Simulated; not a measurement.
Single-point calculation, with input and output: LiMg

The run: single-point calculation of LiMg (4 atoms in the cell). Method and program: DFT r2SCAN, scalar-relativistic, plane waves, PAW, no spin polarisation.

The structure derives from a Materials Project entry. Figures and captions count atoms from 1; the log counts them from 0 in places.

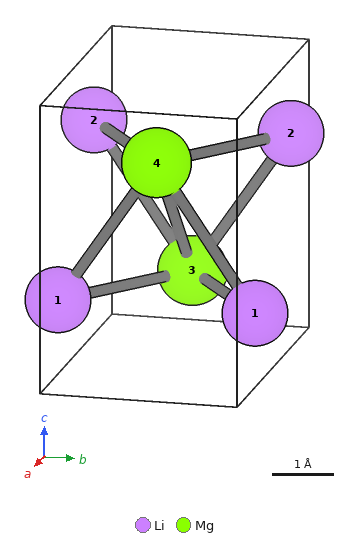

Figure 1. The structure as given in the input (ball-and-stick view of the cell of the calculation, seen slightly off an axis; atoms are numbered from 1 in the order of the input).

**Summary**

| quantity | value |
| --- | --- |
| outcome | converged |
| space group (tolerance 0.01 Å) | Pmma (51) |
| electrons treated | 26 |
| free energy | −4263.2921 eV |
| Fermi energy | 3.657 eV |
| gap on the k-point mesh | none (metallic) |
| pressure | −0.07 GPa |
| largest force (length of the vector) | 0.019 eV/Å |
| hardware | 1 thread of Arm Neoverse N1, 98 GiB of memory available, shared host |
| wall time | 73 s |
| peak memory | 0.59 GiB |

**Input**
```yaml
crystal:
  lattice:
    - [4.912625, 0.0, 0.0]
    - [0.0, 3.340249, 0.0]
    - [0.0, 0.0, 4.933959]
  atoms:
    - { symbol: Li, position: [0.75, 0.0, 0.257117] }
    - { symbol: Li, position: [0.25, 0.0, 0.742883] }
    - { symbol: Mg, position: [0.25, 0.5, 0.243873] }
    - { symbol: Mg, position: [0.75, 0.5, 0.756127] }
basis:
  ecutwfc: 500
  fft_grid_basis: typed
kpoints:
  mp_grid: { grid: [8, 10, 8] }
hamiltonian:
  xc: r2scan
  pseudopotentials: { kind: paw }
scf:
  occupations: { method: gaussian, width: 0.05 }
output:
  forces: true
  stress: true
  eigenvalues: true
  bader: true
  write_density: true
  volumetric_format: npy
```

Launch command:
```bash
dft run input.yaml --threads 1 --pin off --max-ram 2560MiB --backend cpu --events-out ev --progress --plain --runs-dir out
```

**The program's output**
```
Engine: dft, aarch64-unknown-linux-gnu
Pseudopotentials: kind: paw
Pseudopotential: Li, paw, valence charge 3, recommended cutoff 500 eV (meta_gga), Li.paw
Pseudopotential: Mg, paw, valence charge 10, recommended cutoff 500 eV (meta_gga), Mg.paw
Functional definition: r2SCAN
  parameter k0 = 0.174
  parameter k1 = 0.065
  parameter a1 = 4.9479
  exchange = r2scan_x(k0 = k0, k1 = k1, a1 = a1)
  correlation = r2scan_c
Crystal: 4 atoms, lattice volume = 80.963 Å³
Basis set: ecut = 500 eV, 2037 PW (Γ), exchange–correlation on 144×100×144 points (64 copies of the dense FFT grid, shifted against one another)
Bands: 17, of which v1, the nominal top of the filled ones, is band 13 counted from 1 (12 counted from 0)
Symmetry: 8 space group operations
Space group: Pmma (ITA 51), of the structure as read, at distance tolerance 4.3e-5 Å
k-points: 150 of 640
Non-local potential: Li, projectors of the file, l = 0: 3, l = 1: 2, l = 2: 1
Non-local potential: Mg, projectors of the file, l = 0: 3, l = 1: 2, l = 2: 1
PAW form: soft (Blöchl's): semilocal exchange-correlation on the pseudo side does not see the compensation charge
PAW frozen core: Mg, regenerated for the run's functional (the file was generated under x = pbe(κ = 0.804, μ = 0.2195149727645171), c = pbe(β = 0.06672455060314922))
PAW one-centre angular grid: Li, 302 points (default); XC on 327 of its mesh's 2665 points in the sphere
PAW one-centre angular grid: Mg, 302 points (default); XC on 224 Gauss nodes
Initial density: superposition of atomic densities (neutral atoms: chi_scale 0, normalization atom), corrected by the library's trained network
Initial wavefunctions: pseudopotential atomic-orbital guess
Functional: x = r2scan, c = r2scan; τ floored in thin density (d = 2e-4 eV/Å³)
SCF iter   1: F=—  HF=-4263.277739 eV  |F-HF|=—  |Δ(HF+E_count)|=         —  Δρ=5.80e-3  dr2=8.91e-3  dr2_τ=1.85e-3  ethr=1.77e-3  ⟨swp⟩=5.4  Hψ=12404  notcnv=0
preconditioner: auto → Kerker (q_TF=auto, 2.258 Å⁻¹)  [metal: Δε(μ)=0.006 eV  Ē_g=5.305 eV  σ=0.050 eV  W_gap=0.06  n_scr=10 (ndim 8)  ℏωp=10.1 eV  f_vac=0.000  D(μ)=1.94/eV (n_scr^D=10)]
SCF iter   2: F=—  HF=-4263.291270 eV  |F-HF|=—  |Δ(HF+E_count)|=   1.35e-2  Δρ=2.56e-3  dr2=2.66e-3  dr2_τ=7.06e-5  ethr=3.43e-5  ⟨swp⟩=2.0  Hψ=6263  notcnv=0  defer=37
SCF iter   3: F=—  HF=-4263.292015 eV  |F-HF|=—  |Δ(HF+E_count)|=   7.46e-4  Δρ=7.30e-4  dr2=5.58e-4  dr2_τ=9.61e-6  ethr=1.02e-5  ⟨swp⟩=2.0  Hψ=4988  notcnv=0  defer=37
SCF iter   4: F=—  HF=-4263.292140 eV  |F-HF|=—  |Δ(HF+E_count)|=   1.25e-4  Δρ=1.75e-4  dr2=5.59e-5  dr2_τ=2.67e-7  ethr=2.14e-6  ⟨swp⟩=1.0  Hψ=2529  notcnv=0  defer=37
SCF iter   5: F=—  HF=-4263.292123 eV  |F-HF|=—  |Δ(HF+E_count)|=   1.74e-5  Δρ=5.38e-5  dr2=1.97e-6  dr2_τ=3.46e-8  ethr=2.15e-7  ⟨swp⟩=2.3  Hψ=3360  notcnv=0  defer=37
SCF iter   6: F=—  HF=-4263.292125 eV  |F-HF|=—  |Δ(HF+E_count)|=   1.84e-6  Δρ=1.08e-5  dr2=1.70e-7  dr2_τ=5.18e-10  ethr=7.59e-9  ⟨swp⟩=2.0  Hψ=3010  notcnv=0  defer=37
SCF iter   7: F=-4263.292125 eV  HF=-4263.292125 eV  |F-HF|=1.85e-9  |Δ(HF+E_count)|=   5.09e-8  Δρ=2.34e-6  dr2=4.38e-9  dr2_τ=1.70e-10  ethr=3.85e-10  ⟨swp⟩=5.6  Hψ=9486  notcnv=0
SCF 1 converged in 7 iterations: F = -4263.292125 eV  dr2 = 4.38e-9
  greatest PAW one-centre occupation: 1.000 electrons in one spin orbital (limit 2), on the Mg atom at site 3 (counted from 0), in its partial waves of l = 0
```

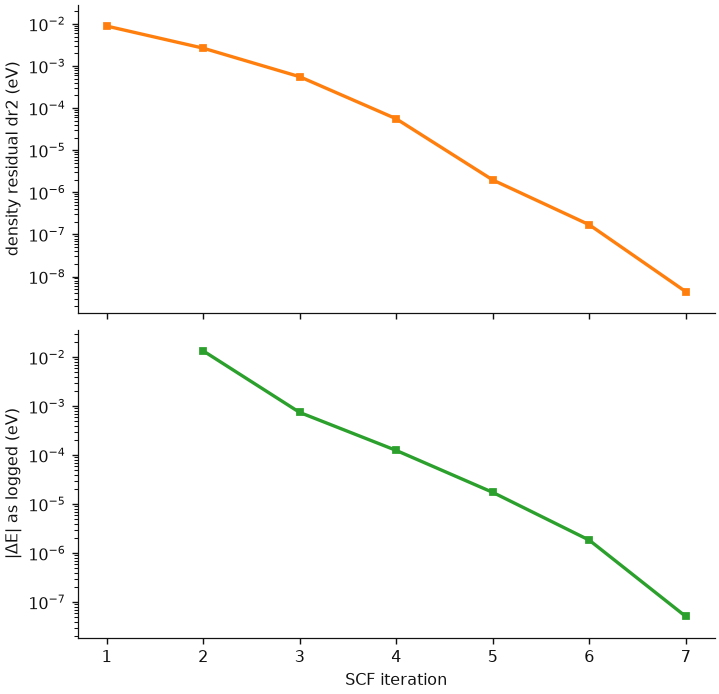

Figure 2. Convergence of the self-consistent field: density residual dr2 and size of the energy change against the SCF iteration. The residual falls at every step.

```
SCF converged after 7 iterations
Free energy (F): -4263.292125 eV
Harris-Foulkes:  -4263.292125 eV  (|F-HF|=1.85e-9)
Internal energy: -4263.289670 eV  (E = F + TS)
E sigma→0 (E₀):  -4263.290897 eV
Entropy (-TS):   -0.002455 eV (-0.614 meV/atom)
Fermi energy:    3.656696 eV
--- Per-component energies (eV) ---
  E_band       = -951.227286
  E_kinetic    = 191.535411
  E_local      = -3694.912705  (includes V_loc(G=0)·N_el)
  E_nonlocal   = 125.410327
  E_hartree    = 1321.724787
  E_xc         = -72.302321
  E_vxc        = -104.443463  (∫ρ·V_xc dr)
  E_paw        = -636.407128  (= ΣΔE_a)
  E_vpaw       = -118.930731  (= ΣTr[D̂ρ^β])
  E_aug_tail   = -0.000204  (compensation charges beyond the density's cutoff)
  E_vtau       = 6.661905  (kinetic-family band-sum trace: ∫τ·v_τ [+ j·A + Jᵃ·Aᵃ] dr)
  E_ewald      = -1498.285422
  E_core_change = -0.052416  (= ΣΔE_core)
  E_smearing   = -0.002455  (= −TS)
  E_closure    = -0.000000  (closes the sum)
  Σ components = -4263.292125   (vs F -4263.292125, Δ=0.00e0)
--- Forces (eV/Å), atoms counted from 1 ---
  atom   1  Li     0.00000000     0.00000000    -0.01853529
  atom   2  Li     0.00000000     0.00000000     0.01853529
  atom   3  Mg     0.00000000     0.00000000     0.00752549
  atom   4  Mg     0.00000000     0.00000000    -0.00752549
  max |Σ_I F_I| component: 2.60e-18 eV/Å
--- Stress (GPa, compression-positive) ---
       -0.089670       0.000000       0.000000
        0.000000       0.336838       0.000000
        0.000000       0.000000      -0.448389
  P = ⅓ Tr σ = -0.0671 GPa (-0.671 kbar)
--- Band table (eV; the first three rows and the last of 150) ---
  k-point 0: bands = ["-75.1720", "-75.1714", "-43.9071", "-43.9038", "-40.2717", "-40.2713", "-40.2657", "-40.2653", "-40.2629", "-40.2619", "-2.2455", "2.9068", "2.9462", "3.9171", "5.8215", "8.8463", "8.8849"]
  k-point 1: bands = ["-75.1720", "-75.1715", "-43.9069", "-43.9040", "-40.2715", "-40.2710", "-40.2660", "-40.2655", "-40.2628", "-40.2619", "-2.1542", "2.0803", "3.0440", "4.5889", "6.2290", "7.7137", "8.3506"]
  k-point 2: bands = ["-75.1719", "-75.1715", "-43.9066", "-43.9043", "-40.2709", "-40.2704", "-40.2666", "-40.2661", "-40.2627", "-40.2620", "-1.8806", "0.9884", "3.3372", "5.1699", "6.4610", "7.3952", "7.6574"]
  k-point 149: bands = ["-75.1712", "-75.1712", "-43.9029", "-43.9029", "-40.2729", "-40.2729", "-40.2711", "-40.2711", "-40.2641", "-40.2641", "3.1071", "3.1071", "3.1837", "3.1837", "4.3177", "4.3177", "6.0000"]
--- Bader charges: 4 sites ---
  site symbol  charge [e]  shift [e]
     0     Li      0.8290     0.0005
     1     Li      0.8290     0.0005
     2     Mg     -0.8290     0.0005
     3     Mg     -0.8291     0.0005
  estimated error of the sums over rays = 1.2e-4 e
```
